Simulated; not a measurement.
# Structure of Cd₂SnO₄

Cd₂SnO₄, orthorhombic, space group Pbam (No. 55), a = 5.506 Å, b = 9.817 Å and c = 3.167 Å. This is the relaxed structure, by LDA.

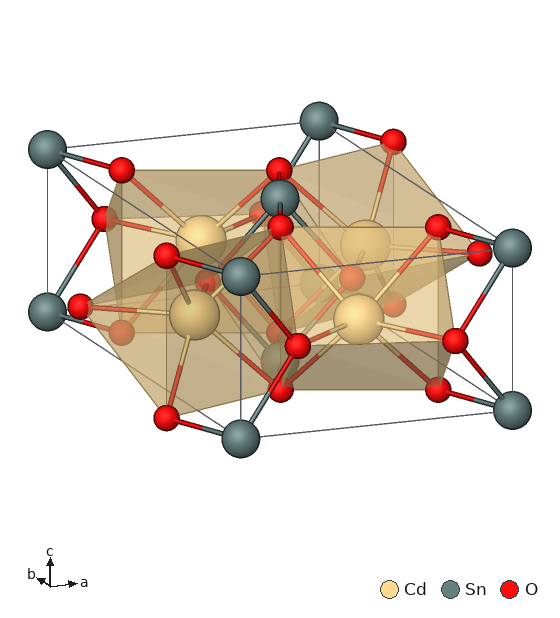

The Cd atoms sit inside the shaded polyhedra. Thin lines mark the conventional cell. Atoms beyond the cell are drawn where they complete the neighbours of those inside.

Around each Cd lie six O, at the corners of a distorted trigonal prism, 2.23–2.39 Å away. Around each Sn lie six O, at the corners of a distorted octahedron, 2.04–2.09 Å away. The CdO₆ trigonal prisms share edges and corners with one another. The SnO₆ octahedra share edges with one another. The bonds link all atoms into one three-dimensional net.

With 2 formula units in a cell of 171.2 Å³ the density is 7.91 g/cm³.

Measured cost: 2.2 min on 4 threads of Arm Neoverse V1, shared host (cell relaxation, LDA, Cd2SnO4, 14 atoms, k-mesh 4×4×8, cutoff 420 eV).
